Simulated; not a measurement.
# Light absorbed by a sheet of CdCl₂

A sheet of CdCl₂, a = 4.075 Å in the plane. Its cell was built from a single layer of ZnCl₂, with all Zn replaced by Cd. The program computed the response with PBE, from independent transitions between the bands, on a mesh of 12 × 12 × 1 k-points, with Gaussian lines of 0.08 eV full width, widened afterwards by a Gaussian of 0.20 eV. The curve is for a free sheet in a vacuum, with light falling on it at a right angle.

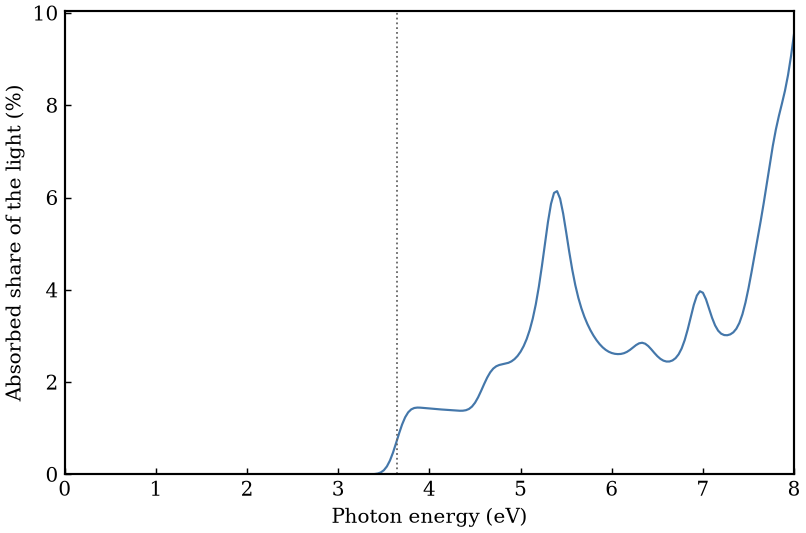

The dotted line marks the smallest vertical gap on the mesh, 3.65 eV. In the range drawn absorption is largest at the end of the plot, with 9.6 %. The first maximum lies at 5.4 eV with 6.1 %. At 5 eV it absorbs 2.7 %.

The attraction between electron and hole, which binds excitons especially strongly in sheets, is left out. Local fields are left out too. PBE as a rule gives too small a gap, which the missing attraction, strong in sheets, offsets in part. Whether the sheet is stable in this form isn't tested.

The run (SCF and optical response, PBE, CdCl2, 3 atoms, k-mesh 7×7×1, cutoff 420 eV, dense mesh 12×12×1) took 32 s on 4 threads of AMD EPYC 7R43 (Zen 3), shared host.
